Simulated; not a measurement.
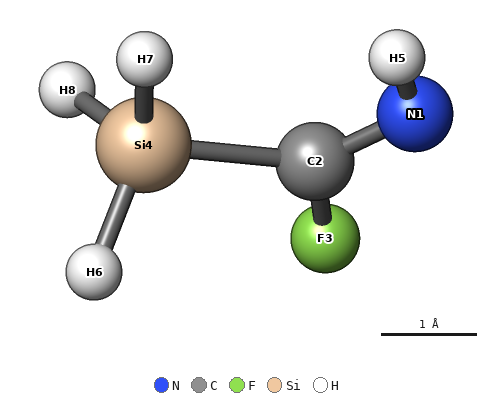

**Figure 1.** The structure (ball-and-stick view, seen at a tilt; atoms are numbered from 1 in the order of the input). Bond lengths as drawn: C–F 1.35 Å, C–N 1.25 Å, C–Si 1.90 Å, H–N 1.02 Å and H–Si 1.48 Å.

CH₄FNSi: single-point calculation

CH₄FNSi, SMILES N=C(F)[SiH3], computed with RKS wB97M-V/aug-cc-pVDZ.

Some settings of this run were made unusual or wrong on purpose. The geometry comes from this level: PBE0-D4/def2-TZVP. Figures and captions count atoms from 1; the log counts them from 0 in places.

## The input
```yaml
crystal:
  periodic: [false, false, false]
  atoms:
    - {symbol: N, position_ang: [1.825876, 0.189729, -0.497681]}
    - {symbol: C, position_ang: [0.888133, 0.063889, 0.316146]}
    - {symbol: F, position_ang: [1.211102, 0.038241, 1.625163]}
    - {symbol: Si, position_ang: [-0.984919, -0.105753, 0.044680]}
    - {symbol: H, position_ang: [1.479446, 0.197906, -1.453109]}
    - {symbol: H, position_ang: [-1.675812, 1.015734, 0.724151]}
    - {symbol: H, position_ang: [-1.212701, -0.056098, -1.420078]}
    - {symbol: H, position_ang: [-1.438923, -1.400648, 0.605029]}
basis:
  gaussian: {orbitals: aug-cc-pVDZ, final_grid: {core_spheres: 1, valence_spheres: 1, degree: 5}}
hamiltonian: {xc: {name: wB97M-V}}
output: {forces: true}
```

Launch command:
```bash
dft run in.yaml --threads 2 --pin off --events-out ev --progress --plain --max-ram 4352MiB
```

## The program's output
```
Functional definition: wB97M-V
  name "wB97M-V"
  cite "Mardirossian & Head-Gordon, J. Chem. Phys. 144, 214110 (2016) doi:10.1063/1.4952647"
  cite "Becke, J. Chem. Phys. 107, 8554 (1997) doi:10.1063/1.475007"
  cite "Vydrov & Van Voorhis, J. Chem. Phys. 133, 244103 (2010) doi:10.1063/1.3521275"
  # Of w^i u^j: cxij and so on, Table III.
  parameter omega = 0.3/bohr
  parameter cx = 0.15
  parameter cx01 = 1.007
  parameter cx10 = 0.259
  parameter css00 = 0.443
  parameter css04 = -1.437
  parameter css10 = -4.535
  parameter css20 = -3.390
  parameter css43 = 4.278
  parameter cos00 = 1.000
  parameter cos10 = 1.358
  parameter cos20 = 2.924
  parameter cos21 = -8.812
  parameter cos60 = -1.390
  parameter cos61 = 9.142
  parameter b = 6.0
  parameter c = 0.01
  gx(w, u) = 1 - cx + cx01*u + cx10*w
  gss(w, u) = css00 + css04*u^4 + css10*w + css20*w^2 + css43*w^4*u^3
  gos(w, u) = cos00 + cos10*w + (cos20 + cos21*u)*w^2 + (cos60 + cos61*u)*w^6
  exchange = spin_sum(e_x_unif_sr(omega)*gx(b97_w, b97_u_x)) + cx*exact_x_sr(omega) + exact_x_lr(omega)
  correlation = spin_sum(e_c_pw_mod_same_spin*gss(b97_w, b97_u_same))
      + integral(e_c_pw_mod_opposite_spin*gos(b97_w_opposite, b97_u_opposite)) + vv10(b, c)
1291 factors; integrals over basis functions are off by at most 8.3e-4 eV
525 factors; integrals over basis functions are off by at most 4.4e-6 eV
mean field evaluation 1: about -13180.0723 eV, gradient 4.5e1 eV
mean field evaluation 2: about -13179.4193 eV, gradient 4.9e1 eV
mean field evaluation 4: about -13184.1991 eV, gradient 2.5e0 eV
mean field evaluation 8: about -13159.5173 eV, gradient 7.5e0 eV
mean field evaluation 16: about -13159.6276 eV, gradient 1.7e-4 eV
mean field -13159.62763125 eV, -483.6073955323 hartree, gradient 6.8e-5 eV, S^2 0.000000; 0 other end points of the search recorded, 0 dependent functions left out
the calculation of the forces begins
reference -13159.62786374 eV, -483.6074040763 hartree; 20, 20 occupied and 112, 112 virtual orbitals, 1291 factors
Total energy: -13159.62786374 eV, -483.6074040763 hartree
Atom 0 at     1.825876     0.189729    -0.497681 Å, force   -14.688920    -1.739799     7.423945 eV/Å
Atom 1 at     0.888133     0.063889     0.316146 Å, force     8.630626     1.254544    -9.771197 eV/Å
Atom 2 at     1.211102     0.038241     1.625163 Å, force     0.078272     0.141370    -3.069309 eV/Å
Atom 3 at    -0.984919    -0.105753     0.044680 Å, force     3.677477     0.290978     0.839976 eV/Å
Atom 4 at     1.479446     0.197906    -1.453109 Å, force     1.488266    -0.064100     4.796366 eV/Å
Atom 5 at    -1.675812     1.015734     0.724151 Å, force     0.268562    -0.457444    -0.393453 eV/Å
Atom 6 at    -1.212701    -0.056098    -1.420078 Å, force     0.364066     0.016417     0.518419 eV/Å
Atom 7 at    -1.438923    -1.400648     0.605029 Å, force     0.181652     0.558034    -0.344746 eV/Å
Dipole moment:    -0.661399    -0.046452    -0.407903 e Å
```

## What the run reported

```json
{"quantity": "outcome", "value": "converged"}
{"quantity": "total energy", "value": "−13159.6279 eV"}
{"quantity": "SCF solution under orbital rotations", "value": "stable"}
{"quantity": "largest force (length of the vector)", "value": "16.550 eV/Å"}
{"quantity": "dipole moment", "value": "3.74 D"}
{"quantity": "hardware", "value": "2 threads of Arm Neoverse V2, 23 GiB of memory available, shared host"}
{"quantity": "wall time", "value": "8 s (CPU time 15 s)"}
{"quantity": "peak memory", "value": "0.36 GiB"}
```

## What went wrong

A setting was made wrong on purpose: grid. The run converged all the same; its numbers are those of the faulty input and shouldn't be used.
